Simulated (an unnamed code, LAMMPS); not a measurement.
## Amorphous Zn25Hg15S40 (80 atoms): cost and accuracy of settings

Aim: see how far forces, energy and pressure of amorphous Zn25Hg15S40 (80 atoms) move when the settings change, and what each change costs. A setting counts as converged where the r.m.s. difference of forces stays under 1 % of the r.m.s. force.

Program: the unnamed code. Level of theory: Kohn-Sham DFT, PBE, PAW (set soft_2), plane waves. Results are calculated unless marked as measured.

**1. Set-up**

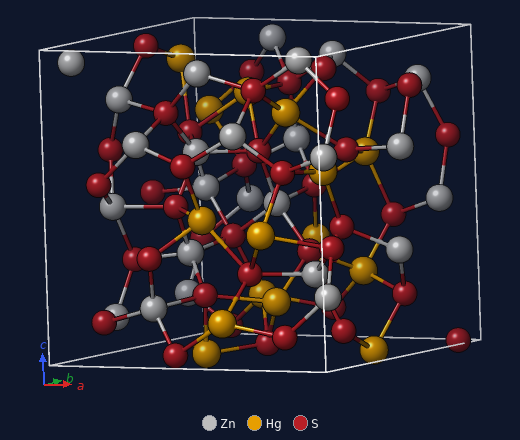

The starting structure, seen slightly off an axis (zinc light grey, mercury orange, sulfur red). Bonds to atoms that aren't drawn are left out.

The cell holds 80 atoms: 25 Zn, 15 Hg and 40 S. Cell: a = 12.129 Å, b = 12.129 Å, c = 12.129 Å, α = 90.0°, β = 90.0°, γ = 90.0°. 80 atoms (25 Zn, 15 Hg, 40 S) placed at random at 5.51 g/cm³, melted at 2500 K for 10 ps at fixed volume with the Stillinger-Weber II-VI potential (Zhou et al., Phys. Rev. B 88, 085309 (2013)). Quenched from 2500 K to 300 K at 3 K/ps and fixed volume, held 5 ps, then minimised at fixed cell.

Limits known from the start: The quench rate of 3 K/ps far exceeds what a furnace or splat quench reaches, so expect more defects and frozen-in strain than in a real sample. The starting topology of bonds comes from the classical model, and needn't be the one that DFT or experiment would give. The Brillouin zone is sampled at Γ only, in a cell whose shortest periodic width is 12 Å. Spin–orbit coupling is left out, which matters for the levels of the heavy elements.

**2. Making the structure**

A classical potential supplies the starting structure, since it reaches far longer times than DFT.

This step: classical MD, Stillinger-Weber II-VI potential (Zhou et al., Phys. Rev. B 88, 085309 (2013)) (LAMMPS 22 Jul 2025 - Update 4).

Contents of in.lmp:

```
# melt-quench of Zn25Hg15S40
units metal
atom_style atomic
boundary p p p
region box block 0 12.1288 0 12.1288 0 12.1288
create_box 3 box
mass 1 65.3800   # Zn
mass 2 200.5920   # Hg
mass 3 32.0600   # S
create_atoms 1 random 25 544596 NULL overlap 2.03 maxtry 2000
create_atoms 2 random 15 544603 NULL overlap 2.03 maxtry 2000
create_atoms 3 random 40 544610 NULL overlap 2.03 maxtry 2000
pair_style sw
pair_coeff * * CdTeZnSeHgS0.sw Zn Hg S
neigh_modify delay 0 every 1 check yes
thermo_style custom step time temp pe press density
thermo_modify norm yes
timestep 0.001
thermo 100
min_style cg
minimize 1e-4 1e-4 200 2000
reset_timestep 0
velocity all create 2500 544597 mom yes dist gaussian
fix lim all nve/limit 0.05
fix lan all langevin 2500 2500 0.1 544598 zero yes
thermo 500
run 1000 post no
unfix lim
unfix lan
thermo 1666
fix md all nvt temp 2500 2500 0.1
run 10000 post no
unfix md
thermo 73333
fix md all nvt temp 2500 300 0.1
run 733333 post no
unfix md
thermo 2500
fix md all nvt temp 300 300 0.1
run 5000 post no
unfix md
thermo 100
min_style cg
minimize 0 1e-3 2000 20000
write_dump all custom glass.dump id type xs ys zs modify sort id
```

On the command line:

```sh
$ lmp -in in.lmp -log none -nocite
```

Numbers of over 12 decimals in the logs are rounded to 6 here.

The program printed:

```text
LAMMPS (22 Jul 2025 - Update 4)
Created orthogonal box = (0 0 0) to (12.1288 12.1288 12.1288)
Created 25 atoms
Created 15 atoms
Created 40 atoms
   Step          Time           Temp          PotEng         Press         Density
         0   0              0              2.046532       950998.05      5.5149436
        90   0.09           0             -2.2076014      8116.6274      5.5149436
Minimization stats:
  Stopping criterion = energy tolerance
  Energy initial, next-to-last, final =
      2.04653201887863  -2.20739215705217  -2.20760142949225
  Force two-norm initial, final = 181.22787 0.61900049
  Iterations, force evaluations = 90 125
   Step          Time           Temp          PotEng         Press         Density
         0   0              2500          -2.2076014      23399.231      5.5149436
       500   0.5            2462.3929     -1.8761571      68906.836      5.5149436
      1000   1              2707.0321     -1.8809355      65476.307      5.5149436
   Step          Time           Temp          PotEng         Press         Density
      1000   1              2707.0321     -1.8809355      65476.307      5.5149436
      1666   1.666          2376.4625     -1.9011147      60365.194      5.5149436
      3332   3.332          2745.6275     -1.8928387      66485.01       5.5149436
      4998   4.998          2391.0847     -1.8672581      63396.18       5.5149436
      6664   6.664          2529.1337     -1.8780239      67229.727      5.5149436
      8330   8.33           2549.3188     -1.9673445      56095.719      5.5149436
      9996   9.996          2367.3491     -1.8467476      71118.144      5.5149436
[... 1 line left out ...]
   Step          Time           Temp          PotEng         Press         Density
[... 12 lines left out ...]
   Step          Time           Temp          PotEng         Press         Density
[... 2 lines left out ...]
    747500   747.5          325.8836      -2.4419033      21822.475      5.5149436
    749333   749.333        249.04827     -2.4507007      12463.963      5.5149436
   Step          Time           Temp          PotEng         Press         Density
    749333   749.333        249.04827     -2.4507007      12463.964      5.5149436
    749381   749.381        249.04827     -2.4837825      11859.259      5.5149436
Minimization stats:
  Stopping criterion = force tolerance
  Energy initial, next-to-last, final =
     -2.45070068182649  -2.48378253799377   -2.4837825386882
  Force two-norm initial, final = 8.7180488 0.00096392304
  Iterations, force evaluations = 48 96
```

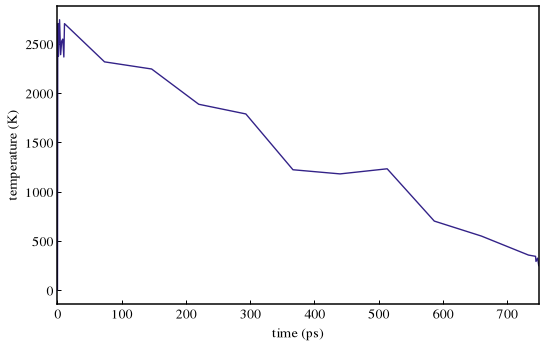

Temperature, plotted against time.

**3. Plane-wave single point**

The first run fixes the reference, at a cutoff of 420 eV.

Contents of input.yaml:

```yaml
crystal:
  lattice:
    - [12.1288, 0.0, 0.0]
    - [0.0, 12.1288, 0.0]
    - [0.0, 0.0, 12.1288]
  atoms:
    - { symbol: Zn, position: [0.28532, 0.42252, 0.32025] }
    - { symbol: Zn, position: [0.21558, 0.66047, 0.50176] }
    - { symbol: Zn, position: [0.96623, 0.5571, 0.33064] }
    - { symbol: Zn, position: [0.44673, 0.21633, 0.91305] }
    - { symbol: Zn, position: [0.64138, 0.0851, 0.73188] }
    - { symbol: Zn, position: [0.08002, 0.06045, 0.95574] }
    - { symbol: Zn, position: [0.96614, 0.08829, 0.67174] }
    - { symbol: Zn, position: [0.96632, 0.58281, 0.6557] }
    - { symbol: Zn, position: [0.30667, 0.13734, 0.17343] }
    - { symbol: Zn, position: [0.89249, 0.83936, 0.84431] }
    - { symbol: Zn, position: [0.05578, 0.33867, 0.12042] }
    - { symbol: Zn, position: [0.61577, 0.7885, 0.9197] }
    - { symbol: Zn, position: [0.97109, 0.07917, 0.22872] }
    - { symbol: Zn, position: [0.42778, 0.87488, 0.63841] }
    - { symbol: Zn, position: [0.32705, 0.40589, 0.64217] }
    - { symbol: Zn, position: [0.08102, 0.29635, 0.4749] }
    - { symbol: Zn, position: [0.28079, 0.10162, 0.69487] }
    - { symbol: Zn, position: [0.95571, 0.84248, 0.46518] }
    - { symbol: Zn, position: [0.79504, 0.31563, 0.27387] }
    - { symbol: Zn, position: [0.81419, 0.21677, 0.96269] }
    - { symbol: Zn, position: [0.50197, 0.60256, 0.46397] }
    - { symbol: Zn, position: [0.05477, 0.80771, 0.14856] }
    - { symbol: Zn, position: [0.33519, 0.90412, 0.95351] }
    - { symbol: Zn, position: [0.19148, 0.98189, 0.43323] }
    - { symbol: Zn, position: [0.10422, 0.3172, 0.81346] }
    - { symbol: Hg, position: [0.4691, 0.1768, 0.45184] }
    - { symbol: Hg, position: [0.86185, 0.55782, 0.00991] }
    - { symbol: Hg, position: [0.60729, 0.04042, 0.14139] }
    - { symbol: Hg, position: [0.38907, 0.69455, 0.16325] }
    - { symbol: Hg, position: [0.7203, 0.79327, 0.61246] }
    - { symbol: Hg, position: [0.47926, 0.88761, 0.32497] }
    - { symbol: Hg, position: [0.81808, 0.34532, 0.5979] }
    - { symbol: Hg, position: [0.14557, 0.82075, 0.72999] }
    - { symbol: Hg, position: [0.72612, 0.74695, 0.23956] }
    - { symbol: Hg, position: [0.73718, 0.07461, 0.42005] }
    - { symbol: Hg, position: [0.35164, 0.38736, 0.00581] }
    - { symbol: Hg, position: [0.64566, 0.42333, 0.77209] }
    - { symbol: Hg, position: [0.40737, 0.60823, 0.81523] }
    - { symbol: Hg, position: [0.58384, 0.43522, 0.16954] }
    - { symbol: Hg, position: [0.15942, 0.62389, 0.91296] }
    - { symbol: S, position: [0.571, 0.82173, 0.11274] }
    - { symbol: S, position: [0.68779, 0.6025, 0.89502] }
    - { symbol: S, position: [0.42181, 0.06265, 0.0348] }
    - { symbol: S, position: [0.3388, 0.60442, 0.35702] }
    - { symbol: S, position: [0.61866, 0.20832, 0.28186] }
    - { symbol: S, position: [0.11591, 0.15464, 0.12294] }
    - { symbol: S, position: [0.3016, 0.30884, 0.47871] }
    - { symbol: S, position: [0.34704, 0.04824, 0.34099] }
    - { symbol: S, position: [0.78709, 0.13914, 0.61339] }
    - { symbol: S, position: [0.25326, 0.84277, 0.55559] }
    - { symbol: S, position: [0.81304, 0.46289, 0.40979] }
    - { symbol: S, position: [0.96337, 0.8959, 0.65992] }
    - { symbol: S, position: [0.13312, 0.1169, 0.56296] }
    - { symbol: S, position: [0.02604, 0.39005, 0.64454] }
    - { symbol: S, position: [0.14779, 0.4232, 0.9736] }
    - { symbol: S, position: [0.96526, 0.65624, 0.84196] }
    - { symbol: S, position: [0.29855, 0.2698, 0.77934] }
    - { symbol: S, position: [0.91497, 0.67173, 0.1789] }
    - { symbol: S, position: [0.62996, 0.57618, 0.31687] }
    - { symbol: S, position: [0.22678, 0.76966, 0.05298] }
    - { symbol: S, position: [0.92435, 0.19693, 0.37127] }
    - { symbol: S, position: [0.53504, 0.78833, 0.50401] }
    - { symbol: S, position: [0.39458, 0.31393, 0.19932] }
    - { symbol: S, position: [0.46812, 0.06503, 0.63414] }
    - { symbol: S, position: [0.76675, 0.59051, 0.64057] }
    - { symbol: S, position: [0.96751, 0.91283, 0.00709] }
    - { symbol: S, position: [0.20986, 0.98618, 0.83452] }
    - { symbol: S, position: [0.21292, 0.57174, 0.68598] }
    - { symbol: S, position: [0.86597, 0.35915, 0.09105] }
    - { symbol: S, position: [0.08988, 0.41053, 0.29664] }
    - { symbol: S, position: [0.47749, 0.5582, 0.02337] }
    - { symbol: S, position: [0.7726, 0.86884, 0.40647] }
    - { symbol: S, position: [0.02088, 0.6621, 0.48201] }
    - { symbol: S, position: [0.49755, 0.50586, 0.63979] }
    - { symbol: S, position: [0.97323, 0.17621, 0.84854] }
    - { symbol: S, position: [0.71029, 0.90728, 0.793] }
    - { symbol: S, position: [0.81406, 0.0731, 0.09873] }
    - { symbol: S, position: [0.04912, 0.92183, 0.31078] }
    - { symbol: S, position: [0.63948, 0.23076, 0.86172] }
    - { symbol: S, position: [0.44519, 0.80811, 0.82394] }
kpoints:
  mp_grid: { grid: [1, 1, 1] }
hamiltonian:
  xc: pbe
scf:
  occupations: { method: fermi_dirac, width: 0.05 }
output:
  forces: true
  stress: true
  populations: intrinsic
  dos:
    method: { smearing: { sigma: 0.15 } }
    de: 0.1
    projected: { site_lists: { Hg: [Hg], S: [S], Zn: [Zn] } }
  eigenvalues: true
  bader: true
  write_density: true
  write_potential: true
  volumetric_format: npy
```

On the command line:

```sh
$ dft run input.yaml --threads 8 --pin off --max-ram 15872MiB --backend cpu --events-out ev --progress --plain --runs-dir out
```

The program printed:

```text
Engine: dft, x86_64-unknown-linux-gnu
Pseudopotentials: kind: paw
Pseudopotential: Zn, paw, valence charge 12, recommended cutoff 420 eV (normal), Zn.paw
Pseudopotential: Hg, paw, valence charge 20, recommended cutoff 420 eV (normal), Hg.paw
Pseudopotential: S, paw, valence charge 6, recommended cutoff 420 eV (normal), S.paw
[... 5 lines on functional and potentials left out ...]
Crystal: 80 atoms, lattice volume = 1784.241 Å³
Basis set: ecut = 420 eV, 34889 PW (Γ), exchange–correlation on 180×180×180 points (8 copies of the dense FFT grid, shifted against one another)
Bands: 504, of which v1, the nominal top of the filled ones, is band 420 counted from 1 (419 counted from 0)
Symmetry: 1 space group operations
Space group: P1 (ITA 1), of the structure as read, at distance tolerance 1.2e-4 Å
k-points: 1
[... 7 lines on functional and potentials left out ...]
Initial density: superposition of atomic densities (neutral atoms: chi_scale 0, normalization atom), corrected by the library's trained network
Initial wavefunctions: pseudopotential atomic-orbital guess
Functional: x = pbe(κ = 0.804, μ = 0.219515), c = pbe(β = 0.066725)
SCF iter   1: F=—  HF=-326287.300554 eV  |F-HF|=—  |Δ(HF+E_count)|=         —  Δρ=3.25e-3  dr2=7.74e-1  ethr=1.77e-3  ⟨swp⟩=6.0  Hψ=1813  notcnv=0  defer=25
preconditioner: auto → LDOS  [metal: Δε(μ)=0.108 eV  Ē_g=9.906 eV  σ=0.050 eV  W_gap=0.49  n_scr=436 (ndim 8)  ℏωp=23.6 eV  f_vac=0.070  D(μ)=18.60/eV (n_scr^D=80)  β→1.0]
SCF iter   2: F=—  HF=-326287.358135 eV  |F-HF|=—  |Δ(HF+E_count)|=   5.76e-2  Δρ=3.10e-3  dr2=9.05e-1  ethr=9.22e-5  ⟨swp⟩=3.0  Hψ=1008  notcnv=0  defer=69
SCF iter   3: F=—  HF=-326287.241938 eV  |F-HF|=—  |Δ(HF+E_count)|=   1.16e-1  Δρ=1.23e-3  dr2=9.45e-2  ethr=9.22e-5  ⟨swp⟩=3.0  Hψ=1001  notcnv=0  defer=66
SCF iter   4: F=—  HF=-326287.226992 eV  |F-HF|=—  |Δ(HF+E_count)|=   1.49e-2  Δρ=5.90e-4  dr2=1.77e-2  ethr=1.12e-5  ⟨swp⟩=2.0  Hψ=840  notcnv=0  defer=66
SCF iter   5: F=—  HF=-326287.225303 eV  |F-HF|=—  |Δ(HF+E_count)|=   1.69e-3  Δρ=4.35e-4  dr2=8.13e-3  ethr=2.11e-6  ⟨swp⟩=2.0  Hψ=759  notcnv=0  defer=66
SCF iter   6: F=—  HF=-326287.224458 eV  |F-HF|=—  |Δ(HF+E_count)|=   8.45e-4  Δρ=3.14e-4  dr2=3.69e-3  ethr=9.68e-7  ⟨swp⟩=2.0  Hψ=758  notcnv=0  defer=66
SCF iter   7: F=—  HF=-326287.224047 eV  |F-HF|=—  |Δ(HF+E_count)|=   4.11e-4  Δρ=2.03e-4  dr2=1.56e-3  ethr=4.39e-7  ⟨swp⟩=2.0  Hψ=744  notcnv=0  defer=66
SCF iter   8: F=—  HF=-326287.223836 eV  |F-HF|=—  |Δ(HF+E_count)|=   2.10e-4  Δρ=1.22e-4  dr2=5.36e-4  ethr=1.86e-7  ⟨swp⟩=2.0  Hψ=736  notcnv=0  defer=66
SCF iter   9: F=—  HF=-326287.223746 eV  |F-HF|=—  |Δ(HF+E_count)|=   9.06e-5  Δρ=7.22e-5  dr2=2.13e-4  ethr=6.38e-8  ⟨swp⟩=2.0  Hψ=765  notcnv=0  defer=66
SCF iter  10: F=—  HF=-326287.223784 eV  |F-HF|=—  |Δ(HF+E_count)|=   3.86e-5  Δρ=5.09e-5  dr2=1.09e-4  ethr=2.53e-8  ⟨swp⟩=2.0  Hψ=754  notcnv=0  defer=66
SCF iter  11: F=—  HF=-326287.223709 eV  |F-HF|=—  |Δ(HF+E_count)|=   7.58e-5  Δρ=3.13e-5  dr2=4.14e-5  ethr=1.30e-8  ⟨swp⟩=2.0  Hψ=755  notcnv=0  defer=66
SCF iter  12: F=—  HF=-326287.227828 eV  |F-HF|=—  |Δ(HF+E_count)|=   4.12e-3  Δρ=2.08e-5  dr2=1.86e-5  ethr=4.93e-9  ⟨swp⟩=2.0  Hψ=822  notcnv=0  defer=67
SCF iter  13: F=—  HF=-326287.227826 eV  |F-HF|=—  |Δ(HF+E_count)|=   1.27e-6  Δρ=1.40e-5  dr2=8.94e-6  ethr=2.21e-9  ⟨swp⟩=2.0  Hψ=736  notcnv=0  defer=67
SCF iter  14: F=—  HF=-326287.227826 eV  |F-HF|=—  |Δ(HF+E_count)|=   7.01e-7  Δρ=9.40e-6  dr2=3.92e-6  ethr=1.06e-9  ⟨swp⟩=3.0  Hψ=776  notcnv=0  defer=67
SCF iter  15: F=—  HF=-326287.227825 eV  |F-HF|=—  |Δ(HF+E_count)|=   3.30e-7  Δρ=6.29e-6  dr2=1.64e-6  ethr=4.67e-10  ⟨swp⟩=2.0  Hψ=492  notcnv=0  defer=67
SCF iter  16: F=—  HF=-326287.227825 eV  |F-HF|=—  |Δ(HF+E_count)|=   1.56e-7  Δρ=3.91e-6  dr2=5.54e-7  ethr=1.96e-10  ⟨swp⟩=2.0  Hψ=755  notcnv=0  defer=67
SCF iter  17: F=—  HF=-326287.227825 eV  |F-HF|=—  |Δ(HF+E_count)|=   4.74e-8  Δρ=2.40e-6  dr2=2.19e-7  ethr=6.59e-11  ⟨swp⟩=2.0  Hψ=744  notcnv=0  defer=67
SCF iter  18: F=-326287.227825 eV  HF=-326287.227825 eV  |F-HF|=8.44e-8  |Δ(HF+E_count)|=   7.10e-9  Δρ=1.58e-6  dr2=9.98e-8  ethr=1.19e-11  ⟨swp⟩=14.0  Hψ=3781  notcnv=0
SCF 1 converged in 18 iterations: F = -326287.227825 eV  dr2 = 9.98e-8
  greatest PAW one-centre occupation: 1.000 electrons in one spin orbital (limit 2), on the Hg atom at site 35 (counted from 0), in its partial waves of l = 0
SCF converged after 18 iterations
Free energy (F): -326287.227825 eV
Harris-Foulkes:  -326287.227825 eV  (|F-HF|=8.44e-8)
Internal energy: -326287.063673 eV  (E = F + TS)
E sigma→0 (E₀):  -326287.145749 eV
Entropy (-TS):   -0.164152 eV (-2.052 meV/atom)
Fermi energy:    7.171231 eV
--- Per-component energies (eV) ---
  E_band       = -7556.076986
  E_kinetic    = 16550.785979
  E_local      = -106444.811742  (includes V_loc(G=0)·N_el)
  E_nonlocal   = 17615.280541
  E_hartree    = 45087.165015
  E_xc         = -10583.233415
  E_vxc        = -8681.715204  (∫ρ·V_xc dr)
  E_paw        = -218896.408994  (= ΣΔE_a)
  E_vpaw       = -16769.959778  (= ΣTr[D̂ρ^β])
  E_aug_tail   = 0.005063  (compensation charges beyond the density's cutoff)
  E_ewald      = -69615.846119
  E_smearing   = -0.164152  (= −TS)
  E_closure    = 0.000000  (closes the sum)
  Σ components = -326287.227825   (vs F -326287.227825, Δ=0.00e0)
--- Forces (eV/Å), atoms counted from 1 ---
  atom   1  Zn    -0.07983202    -0.11640829     0.14177965
  atom   2  Zn     0.02196271     0.00356200     0.09818990
  atom   3  Zn    -0.10566582    -0.24206090     0.03357574
  atom   4  Zn     0.11395990    -0.68181675    -0.23596257
  atom   5  Zn     0.12488698    -0.18513305    -0.08830059
  atom   6  Zn    -0.23060043    -0.19568034     0.20153407
  atom   7  Zn     0.34991174    -0.21373735    -0.05193966
  atom   8  Zn    -0.32163734    -0.17126418    -0.08143606
  atom   9  Zn    -0.19164430     0.16441320     0.08357831
  atom  10  Zn     0.05027198     0.25078601    -0.08040207
  atom  11  Zn    -0.00832539    -0.07863439     0.37157246
  atom  12  Zn     0.12277209    -0.15128717    -0.28613380
  atom  13  Zn    -0.21707305     0.20233179     0.15821869
  atom  14  Zn     0.02146084    -0.15106274    -0.19148244
[...]
atom  79  S     -0.36009548     0.27563890     0.28487728
  atom  80  S     -0.14548465     0.59365486     0.02664047
  max |Σ_I F_I| component: 3.12e-5 eV/Å
--- Stress (GPa, compression-positive) ---
        0.756409       0.400955      -0.453608
        0.400955       0.904426       0.360168
       -0.453608       0.360168      -1.228567
  P = ⅓ Tr σ = 0.1441 GPa (1.441 kbar)
--- Band table (eV) ---
  k-point 0: bands = ["-107.9318", "-107.8171", "-107.7833", "-107.6446", [... 488 levels ...], "12.6000", "12.6275", "12.6729", "12.7072", "12.7284", "12.7902", "12.8268", "12.8448", "12.8649", "12.9264", "12.9456", "12.9984"]
--- intrinsic populations: 80 sites ---
  site symbol       q [e]
     0     Zn     10.7686
     1     Zn     10.7790
     2     Zn     10.7548
[...]
79      S      7.1859
  spilling = -0.000000 (of n_electrons = 840.000000)
--- Bader charges: 80 sites ---
  site symbol  charge [e]  shift [e]
     0     Zn      0.8633     0.0021
     1     Zn      0.8760     0.0012
     2     Zn      0.8805     0.0023
[...]
79      S     -0.7748     0.0003
  estimated error of the sums over rays = 4.9e-4 e
```

Run time: 2.9 min. Hardware: 8 threads of Intel Xeon Platinum 8259CL at 2.50GHz (Skylake/Cascade Lake), shared host; peak memory 2.9 GiB.

The column dr2 measures how far the density is from self-consistency, as an energy; F and HF (Harris–Foulkes) agree once it is small.

Numbers from this run:

| Property | Result |
| --- | --- |
| free energy | -326287.2278 eV |
| free energy per atom | -4078.5903 eV/atom |
| SCF cycles | 18 |
| pressure | 0.1441 GPa |
| r.m.s. force component | 0.2919 eV/Å |
| longest force | 1.1 eV/Å |
| Fermi energy | 7.171 eV |
| levels partly filled by over 2 per cent | 3 |

The r.m.s. force component of 0.29 eV/Å and the pressure of 0.14 GPa set the scale for the differences below.

(Continued in part 2 of 3.)

[Logs are printed without paths, hosts, clocks, repeated set-up lines and the standing remarks that a program may print on its own settings, such as how far it seeks lower states.]

[Hosts, paths, dates, database ids (printed as entryN), source tags and the programs' standing remarks are cut or masked in the printed files.]
